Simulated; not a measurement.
**LaYO: geometry relaxation (part 1 of 3)**

- system: LaYO (P4/nmm, 6 atoms in the cell)
- method: DFT, PBE, plane waves, PAW, no spin polarisation

The structure was made by a generator, so it may or may not be a known phase. Figures and captions count atoms from 1; the log counts them from 0 in places.

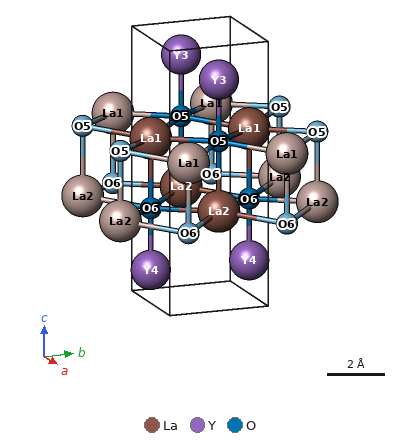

**Figure 1.** The structure as given in the input (ball-and-stick view of the cell of the calculation, seen slightly off an axis; neighbours outside the cell are drawn fainter; atoms are numbered from 1 in the order of the input).

The input:
```yaml
crystal:
  lattice:
    - [3.7383967137, 0.0, 0.0]
    - [0.0, 3.7383967137, 0.0]
    - [0.0, 0.0, 9.6993693264]
  atoms:
    - { symbol: La, position: [0.5, 0.0, 0.623819858] }
    - { symbol: La, position: [0.0, 0.5, 0.376180142] }
    - { symbol: "Y", position: [0.0, 0.5, 0.8742017338] }
    - { symbol: "Y", position: [0.5, 0.0, 0.1257982662] }
    - { symbol: O, position: [0.0, 0.5, 0.6411149984] }
    - { symbol: O, position: [0.5, 0.0, 0.3588850016] }
basis:
  ecutwfc: 420
kpoints:
  mp_grid: { grid: [3, 3, 1] }
hamiltonian:
  xc: pbe
scf:
  occupations: { method: fermi_dirac, width: 0.15 }
output:
  forces: true
  eigenvalues: true
  stress: true
relax:
  adjacent_minimum: "off"
  f_tol: 0.05
  max_steps: 60
  cell: { stress_tol: 0.01 }
  max_displacement: 0.3
```

Hardware: 1 thread of Intel Xeon (Emerald Rapids), 32 GiB of memory available, shared host.

Launched with:
```bash
dft run input.yaml --threads 1 --pin off --max-ram 2560MiB --backend cpu --events-out ev --progress --plain --runs-dir out
```

The program's output:
```
The last accepted step is kept in [file] (removed where the run ends without a failure and the disk answers)
band count auto-derived: 35 (N_el = 56.0; filled up to band 28; 34 by the electrons, moments and atoms)
Engine: dft, x86_64-unknown-linux-gnu
Pseudopotentials: kind: paw
Pseudopotential: La, paw, valence charge 11, recommended cutoff 420 eV (normal), La.paw
Pseudopotential: Y, paw, valence charge 11, recommended cutoff 420 eV (normal), Y.paw
Pseudopotential: O, paw, valence charge 6, recommended cutoff 420 eV (normal), O.paw
Functional definition: PBE
  parameter kappa = 0.804
  parameter beta = 0.06672455060314922
  exchange = pbe_x(kappa = kappa, mu = beta*pi^2/3)
  correlation = pbe_c(beta = beta)
Crystal: 6 atoms, lattice volume = 135.555 Å³
Basis set: ecut = 420 eV, 2641 PW (Γ), exchange–correlation on 50×50×144 points (8 copies of the dense FFT grid, shifted against one another)
Bands: 35, of which v1, the nominal top of the filled ones, is band 28 counted from 1 (27 counted from 0)
Symmetry: 16 space group operations
Space group: P4/nmm (ITA 129), of the structure as read, at distance tolerance 5.1e-5 Å
k-points: 3 of 9
Non-local potential: La, projectors of the file, l = 0: 3, l = 1: 2, l = 2: 2, l = 3: 3
Non-local potential: Y, projectors of the file, l = 0: 3, l = 1: 2, l = 2: 2, l = 3: 1
Non-local potential: O, projectors of the file, l = 0: 2, l = 1: 2, l = 2: 1
PAW form: soft (Blöchl's): semilocal exchange-correlation on the pseudo side does not see the compensation charge
PAW one-centre angular grid: La, 590 points (default); XC on 64 Gauss nodes
PAW one-centre angular grid: Y, 590 points (default); XC on 64 Gauss nodes
PAW one-centre angular grid: O, 110 points (default); XC on 64 Gauss nodes
Initial density: superposition of atomic densities (neutral atoms: chi_scale 0, normalization atom), corrected by the library's trained network
Initial wavefunctions: pseudopotential atomic-orbital guess
Functional: x = pbe(κ = 0.804, μ = 0.2195149727645171), c = pbe(β = 0.06672455060314922)
SCF iter   1: F=—  HF=-21338.820696 eV  |F-HF|=—  |Δ(HF+E_count)|=         —  Δρ=7.78e-3  dr2=8.49e-1  ethr=1.77e-3  ⟨swp⟩=5.7  Hψ=409  notcnv=0
preconditioner: auto → Kerker (q_TF=auto, 2.355 Å⁻¹)  [metal: Δε(μ)=0.251 eV  Ē_g=9.356 eV  σ=0.150 eV  W_gap=0.35  n_scr=26 (ndim 8)  ℏωp=18.0 eV  f_vac=0.000  D(μ)=5.04/eV (n_scr^D=48)]
SCF iter   2: F=—  HF=-21338.782429 eV  |F-HF|=—  |Δ(HF+E_count)|=   3.83e-2  Δρ=3.42e-3  dr2=8.93e-2  ethr=1.52e-3  ⟨swp⟩=3.0  Hψ=142  notcnv=0
SCF iter   3: F=—  HF=-21338.776456 eV  |F-HF|=—  |Δ(HF+E_count)|=   5.97e-3  Δρ=1.48e-3  dr2=9.21e-3  ethr=1.59e-4  ⟨swp⟩=2.0  Hψ=117  notcnv=0
SCF iter   4: F=—  HF=-21338.775740 eV  |F-HF|=—  |Δ(HF+E_count)|=   7.16e-4  Δρ=8.93e-4  dr2=1.12e-3  ethr=1.64e-5  ⟨swp⟩=2.0  Hψ=157  notcnv=0
SCF iter   5: F=—  HF=-21338.775565 eV  |F-HF|=—  |Δ(HF+E_count)|=   1.75e-4  Δρ=3.16e-4  dr2=1.60e-4  ethr=1.99e-6  ⟨swp⟩=2.0  Hψ=158  notcnv=0
SCF iter   6: F=—  HF=-21338.775546 eV  |F-HF|=—  |Δ(HF+E_count)|=   1.86e-5  Δρ=6.17e-5  dr2=1.47e-5  ethr=2.86e-7  ⟨swp⟩=2.0  Hψ=183  notcnv=0
SCF iter   7: F=—  HF=-21338.775595 eV  |F-HF|=—  |Δ(HF+E_count)|=   4.81e-5  Δρ=2.05e-5  dr2=9.72e-7  ethr=2.62e-8  ⟨swp⟩=2.0  Hψ=154  notcnv=0
SCF iter   8: F=-21338.775594 eV  HF=-21338.775594 eV  |F-HF|=3.09e-8  |Δ(HF+E_count)|=   1.22e-7  Δρ=4.57e-6  dr2=4.94e-8  ethr=1.79e-10  ⟨swp⟩=9.7  Hψ=575  notcnv=0
SCF 1 converged in 8 iterations: F = -21338.775594 eV  dr2 = 4.94e-8
  greatest PAW one-centre occupation: 0.993 electrons in one spin orbital (limit 2), on the Y atom at site 3 (counted from 0), in its partial waves of l = 0
relax step   1: F+E_penalty+E_count = -21338.77559442 eV  Δ(F+E_penalty+E_count) = +0.000e0 eV  max|allowed force component| = 1.175e-1 eV/Å  Δτ_max = 0.0000 Å  P = -0.325 GPa  Ω = 135.555 Å³  (8 SCF iters, dr2 threshold 1.00e-7 eV, accepted)
Crystal: 6 atoms, lattice volume = 134.627 Å³
Basis set: ecut = 420 eV, 2649 PW (Γ), exchange–correlation on 50×50×144 points (8 copies of the dense FFT grid, shifted against one another)
Initial density: handed on by an earlier stage of this run
Initial wavefunctions: those handed on with the density
iter 1 solved again at ethr=8.87e-4 eV; its pass at ethr=3.10e-3 eV (dr2=4.97e-1 eV) is discarded
SCF iter   1: F=—  HF=-21338.841801 eV  |F-HF|=—  |Δ(HF+E_count)|=         —  Δρ=9.62e-3  dr2=5.01e-1  ethr=8.87e-4  ⟨swp⟩=1.3  Hψ=643  notcnv=0
preconditioner: auto → Kerker (q_TF=auto, 2.357 Å⁻¹)  [metal: Δε(μ)=0.222 eV  Ē_g=9.541 eV  σ=0.150 eV  W_gap=0.33  n_scr=26 (ndim 8)  ℏωp=18.1 eV  f_vac=0.000  D(μ)=5.52/eV (n_scr^D=56)]
SCF iter   2: F=—  HF=-21338.771077 eV  |F-HF|=—  |Δ(HF+E_count)|=   7.07e-2  Δρ=5.54e-3  dr2=1.83e-1  ethr=8.87e-4  ⟨swp⟩=1.7  Hψ=107  notcnv=0
SCF iter   3: F=—  HF=-21338.735421 eV  |F-HF|=—  |Δ(HF+E_count)|=   3.57e-2  Δρ=2.88e-3  dr2=9.05e-3  ethr=3.28e-4  ⟨swp⟩=2.0  Hψ=137  notcnv=0
SCF iter   4: F=—  HF=-21338.733872 eV  |F-HF|=—  |Δ(HF+E_count)|=   1.55e-3  Δρ=6.34e-4  dr2=4.61e-4  ethr=1.62e-5  ⟨swp⟩=2.0  Hψ=168  notcnv=0
SCF iter   5: F=—  HF=-21338.733693 eV  |F-HF|=—  |Δ(HF+E_count)|=   1.79e-4  Δρ=1.63e-4  dr2=1.44e-4  ethr=8.24e-7  ⟨swp⟩=2.3  Hψ=206  notcnv=0
SCF iter   6: F=—  HF=-21338.733677 eV  |F-HF|=—  |Δ(HF+E_count)|=   1.58e-5  Δρ=5.28e-5  dr2=9.34e-6  ethr=2.56e-7  ⟨swp⟩=2.0  Hψ=143  notcnv=0
SCF iter   7: F=—  HF=-21338.733676 eV  |F-HF|=—  |Δ(HF+E_count)|=   1.32e-6  Δρ=1.61e-5  dr2=9.34e-7  ethr=1.67e-8  ⟨swp⟩=2.0  Hψ=182  notcnv=0
SCF iter   8: F=-21338.733676 eV  HF=-21338.733676 eV  |F-HF|=5.19e-8  |Δ(HF+E_count)|=   3.79e-7  Δρ=3.58e-6  dr2=7.06e-8  ethr=1.07e-9  ⟨swp⟩=9.7  Hψ=543  notcnv=0
SCF 2 converged in 8 iterations: F = -21338.733676 eV  dr2 = 7.06e-8
relax step   2: F+E_penalty+E_count = -21338.73367592 eV  Δ(F+E_penalty+E_count) = +4.192e-2 eV  max|allowed force component| = 4.380e-1 eV/Å  Δτ_max = 0.0842 Å  P = +0.742 GPa  Ω = 134.627 Å³  energy of the carried Pulay correction = +1.029e-3 eV  (8 SCF iters, dr2 threshold 6.00e-7 eV, rejected (line search))
Crystal: 6 atoms, lattice volume = 134.561 Å³
Basis set: ecut = 420 eV, 2665 PW (Γ), exchange–correlation on 50×50×144 points (8 copies of the dense FFT grid, shifted against one another)
iter 1 solved again at ethr=5.75e-4 eV; its pass at ethr=3.10e-3 eV (dr2=3.22e-1 eV) is discarded
SCF iter   1: F=—  HF=-21338.854785 eV  |F-HF|=—  |Δ(HF+E_count)|=         —  Δρ=8.15e-3  dr2=3.23e-1  ethr=5.75e-4  ⟨swp⟩=1.0  Hψ=629  notcnv=0
preconditioner: auto → Resta (q_TF=auto, 2.357 Å⁻¹)  ε∞=4.6  [insulator: Δε(μ)=0.409 eV  Ē_g=9.506 eV  σ=0.150 eV  W_gap=0.56  n_scr=26 (ndim 8)  ℏωp=18.1 eV  f_vac=0.000  D(μ)=5.34/eV (n_scr^D=48)  ε∞_Penn≈4.6]
SCF iter   2: F=—  HF=-21338.796009 eV  |F-HF|=—  |Δ(HF+E_count)|=   5.88e-2  Δρ=3.69e-3  dr2=1.02e-1  ethr=5.75e-4  ⟨swp⟩=2.7  Hψ=148  notcnv=0
preconditioner: auto → Kerker (q_TF=auto, 2.357 Å⁻¹)  [metal: Δε(μ)=0.352 eV  Ē_g=9.545 eV  σ=0.150 eV  W_gap=0.49  n_scr=26 (ndim 8)  ℏωp=18.1 eV  f_vac=0.000  D(μ)=5.40/eV (n_scr^D=48)]
SCF iter   3: F=—  HF=-21338.788064 eV  |F-HF|=—  |Δ(HF+E_count)|=   7.95e-3  Δρ=1.77e-3  dr2=1.55e-2  ethr=1.81e-4  ⟨swp⟩=2.0  Hψ=126  notcnv=0
SCF iter   4: F=—  HF=-21338.785479 eV  |F-HF|=—  |Δ(HF+E_count)|=   2.58e-3  Δρ=4.42e-4  dr2=7.34e-4  ethr=2.77e-5  ⟨swp⟩=2.0  Hψ=144  notcnv=0
SCF iter   5: F=—  HF=-21338.785450 eV  |F-HF|=—  |Δ(HF+E_count)|=   2.95e-5  Δρ=3.00e-4  dr2=1.38e-4  ethr=1.31e-6  ⟨swp⟩=2.3  Hψ=154  notcnv=0
SCF iter   6: F=—  HF=-21338.785433 eV  |F-HF|=—  |Δ(HF+E_count)|=   1.64e-5  Δρ=7.01e-5  dr2=8.85e-6  ethr=2.47e-7  ⟨swp⟩=2.0  Hψ=141  notcnv=0
SCF iter   7: F=—  HF=-21338.785452 eV  |F-HF|=—  |Δ(HF+E_count)|=   1.86e-5  Δρ=1.67e-5  dr2=1.48e-6  ethr=1.58e-8  ⟨swp⟩=2.0  Hψ=184  notcnv=0
SCF iter   8: F=—  HF=-21338.785453 eV  |F-HF|=—  |Δ(HF+E_count)|=   5.22e-7  Δρ=3.60e-6  dr2=1.86e-8  ethr=2.64e-9  ⟨swp⟩=2.0  Hψ=143  notcnv=0
SCF iter   9: F=—  HF=-21338.785453 eV  |F-HF|=—  |Δ(HF+E_count)|=   1.63e-9  Δρ=1.08e-6  dr2=4.96e-9  ethr=3.32e-11  ⟨swp⟩=2.7  Hψ=202  notcnv=0
SCF iter  10: F=—  HF=-21338.785453 eV  |F-HF|=—  |Δ(HF+E_count)|=  3.64e-12  Δρ=2.32e-7  dr2=2.26e-10  ethr=8.85e-12  ⟨swp⟩=1.3  Hψ=125  notcnv=0
SCF iter  11: F=—  HF=-21338.785453 eV  |F-HF|=—  |Δ(HF+E_count)|=  2.55e-11  Δρ=5.98e-8  dr2=7.07e-12  ethr=1.00e-12  ⟨swp⟩=2.0  Hψ=185  notcnv=0
SCF iter  12: F=-21338.785453 eV  HF=-21338.785453 eV  |F-HF|=3.64e-12  |Δ(HF+E_count)|=  8.00e-11  Δρ=1.64e-8  dr2=2.33e-12  ethr=1.00e-12  ⟨swp⟩=5.0  Hψ=469  notcnv=0
the search or the solves at the SCF's close seem to have found levels that the self-consistency loop had missed (the run counts 1). By its estimate they hold 8.29e-6 electrons. The energies and the density leave them out; if the run goes on with those levels, later outputs use occupations computed again with them
SCF 3 converged in 12 iterations: F = -21338.785453 eV  dr2 = 2.33e-12
relax step   3: F+E_penalty+E_count = -21338.78545252 eV  Δ(F+E_penalty+E_count) = -9.858e-3 eV  max|allowed force component| = 5.068e-2 eV/Å  Δτ_max = 0.0148 Å  P = +0.201 GPa  Ω = 134.561 Å³  energy of the carried Pulay correction = +1.103e-3 eV  (12 SCF iters, accepted)
Crystal: 6 atoms, lattice volume = 135.220 Å³
Basis set: ecut = 420 eV, 2673 PW (Γ), exchange–correlation on 50×50×144 points (8 copies of the dense FFT grid, shifted against one another)
iter 1 solved again at ethr=4.40e-4 eV; its pass at ethr=3.10e-3 eV (dr2=2.46e-1 eV) is discarded
SCF iter   1: F=—  HF=-21338.802321 eV  |F-HF|=—  |Δ(HF+E_count)|=         —  Δρ=3.98e-3  dr2=2.48e-1  ethr=4.40e-4  ⟨swp⟩=1.0  Hψ=612  notcnv=0
preconditioner: auto → Kerker (q_TF=auto, 2.355 Å⁻¹)  [metal: Δε(μ)=0.271 eV  Ē_g=9.519 eV  σ=0.150 eV  W_gap=0.38  n_scr=26 (ndim 8)  ℏωp=18.1 eV  f_vac=0.000  D(μ)=5.35/eV (n_scr^D=48)]
SCF iter   2: F=—  HF=-21338.787893 eV  |F-HF|=—  |Δ(HF+E_count)|=   1.44e-2  Δρ=1.81e-3  dr2=3.30e-2  ethr=4.40e-4  ⟨swp⟩=2.7  Hψ=114  notcnv=0
SCF iter   3: F=—  HF=-21338.784210 eV  |F-HF|=—  |Δ(HF+E_count)|=   3.68e-3  Δρ=6.63e-4  dr2=2.71e-3  ethr=5.89e-5  ⟨swp⟩=2.0  Hψ=115  notcnv=0
SCF iter   4: F=—  HF=-21338.783869 eV  |F-HF|=—  |Δ(HF+E_count)|=   3.41e-4  Δρ=3.75e-4  dr2=1.99e-4  ethr=4.84e-6  ⟨swp⟩=2.0  Hψ=139  notcnv=0
SCF iter   5: F=—  HF=-21338.783949 eV  |F-HF|=—  |Δ(HF+E_count)|=   7.99e-5  Δρ=1.69e-4  dr2=2.78e-5  ethr=3.56e-7  ⟨swp⟩=2.0  Hψ=174  notcnv=0
SCF iter   6: F=—  HF=-21338.783947 eV  |F-HF|=—  |Δ(HF+E_count)|=   2.34e-6  Δρ=4.54e-5  dr2=2.14e-6  ethr=4.96e-8  ⟨swp⟩=2.0  Hψ=156  notcnv=0
SCF iter   7: F=-21338.783947 eV  HF=-21338.783947 eV  |F-HF|=6.80e-9  |Δ(HF+E_count)|=   2.58e-7  Δρ=8.78e-6  dr2=8.26e-8  ethr=1.07e-9  ⟨swp⟩=10.0  Hψ=520  notcnv=0
SCF 4 converged in 7 iterations: F = -21338.783947 eV  dr2 = 8.26e-8
relax step   4: F+E_penalty+E_count = -21338.78394692 eV  Δ(F+E_penalty+E_count) = +1.506e-3 eV  max|allowed force component| = 9.065e-2 eV/Å  Δτ_max = 0.0157 Å  P = -0.339 GPa  Ω = 135.220 Å³  energy of the carried Pulay correction = +3.700e-4 eV  (7 SCF iters, dr2 threshold 6.00e-7 eV, rejected (line search))
Crystal: 6 atoms, lattice volume = 134.684 Å³
iter 1 solved again at ethr=1.51e-4 eV; its pass at ethr=3.10e-3 eV (dr2=8.48e-2 eV) is discarded
SCF iter   1: F=—  HF=-21338.793330 eV  |F-HF|=—  |Δ(HF+E_count)|=         —  Δρ=2.13e-3  dr2=8.47e-2  ethr=1.51e-4  ⟨swp⟩=1.7  Hψ=586  notcnv=0
preconditioner: auto → Resta (q_TF=auto, 2.357 Å⁻¹)  ε∞=4.6  [insulator: Δε(μ)=0.420 eV  Ē_g=9.500 eV  σ=0.150 eV  W_gap=0.58  n_scr=26 (ndim 8)  ℏωp=18.1 eV  f_vac=0.000  D(μ)=5.52/eV (n_scr^D=56)  ε∞_Penn≈4.6]
SCF iter   2: F=—  HF=-21338.797570 eV  |F-HF|=—  |Δ(HF+E_count)|=   4.24e-3  Δρ=3.17e-3  dr2=1.86e-1  ethr=1.51e-4  ⟨swp⟩=3.3  Hψ=159  notcnv=0
preconditioner: auto → Kerker (q_TF=auto, 2.357 Å⁻¹)  [metal: Δε(μ)=0.300 eV  Ē_g=9.535 eV  σ=0.150 eV  W_gap=0.43  n_scr=26 (ndim 8)  ℏωp=18.1 eV  f_vac=0.000  D(μ)=5.43/eV (n_scr^D=48)]
SCF iter   3: F=—  HF=-21338.788744 eV  |F-HF|=—  |Δ(HF+E_count)|=   8.83e-3  Δρ=1.09e-3  dr2=1.53e-2  ethr=1.51e-4  ⟨swp⟩=1.7  Hψ=122  notcnv=0
SCF iter   4: F=—  HF=-21338.787725 eV  |F-HF|=—  |Δ(HF+E_count)|=   1.02e-3  Δρ=3.18e-4  dr2=2.87e-4  ethr=2.73e-5  ⟨swp⟩=1.3  Hψ=122  notcnv=0
SCF iter   5: F=—  HF=-21338.787712 eV  |F-HF|=—  |Δ(HF+E_count)|=   1.33e-5  Δρ=9.97e-5  dr2=1.05e-5  ethr=5.13e-7  ⟨swp⟩=2.0  Hψ=160  notcnv=0
SCF iter   6: F=—  HF=-21338.787777 eV  |F-HF|=—  |Δ(HF+E_count)|=   6.53e-5  Δρ=4.95e-5  dr2=3.66e-6  ethr=1.88e-8  ⟨swp⟩=2.3  Hψ=185  notcnv=0
SCF iter   7: F=—  HF=-21338.787777 eV  |F-HF|=—  |Δ(HF+E_count)|=   8.55e-8  Δρ=1.04e-5  dr2=3.83e-7  ethr=6.54e-9  ⟨swp⟩=3.0  Hψ=228  notcnv=0
SCF iter   8: F=—  HF=-21338.787777 eV  |F-HF|=—  |Δ(HF+E_count)|=   6.65e-9  Δρ=3.31e-6  dr2=8.49e-8  ethr=6.85e-10  ⟨swp⟩=2.0  Hψ=112  notcnv=0
SCF iter   9: F=—  HF=-21338.787777 eV  |F-HF|=—  |Δ(HF+E_count)|=   5.45e-9  Δρ=7.97e-7  dr2=1.71e-9  ethr=1.52e-10  ⟨swp⟩=2.3  Hψ=182  notcnv=0
SCF iter  10: F=—  HF=-21338.787777 eV  |F-HF|=—  |Δ(HF+E_count)|=  1.49e-10  Δρ=2.15e-7  dr2=2.07e-10  ethr=3.06e-12  ⟨swp⟩=2.7  Hψ=173  notcnv=0
SCF iter  11: F=—  HF=-21338.787777 eV  |F-HF|=—  |Δ(HF+E_count)|=  2.80e-10  Δρ=4.82e-8  dr2=1.47e-11  ethr=1.00e-12  ⟨swp⟩=2.0  Hψ=108  notcnv=0
SCF iter  12: F=-21338.787777 eV  HF=-21338.787777 eV  |F-HF|=0.00e0  |Δ(HF+E_count)|=   1.69e-9  Δρ=1.07e-8  dr2=2.00e-13  ethr=1.00e-12  ⟨swp⟩=5.7  Hψ=513  notcnv=0
the search or the solves at the SCF's close seem to have found levels that the self-consistency loop had missed (the run counts 1). By its estimate they hold 7.69e-6 electrons. The energies and the density leave them out; if the run goes on with those levels, later outputs use occupations computed again with them
SCF 5 converged in 12 iterations: F = -21338.787777 eV  dr2 = 2.00e-13
```

Time and hardware: the run behind this (6 atoms in its input) took 14 s (wall time) on one thread of Intel Xeon Platinum 8559C (Emerald Rapids). The machine was shared with other jobs. The program was a development build.
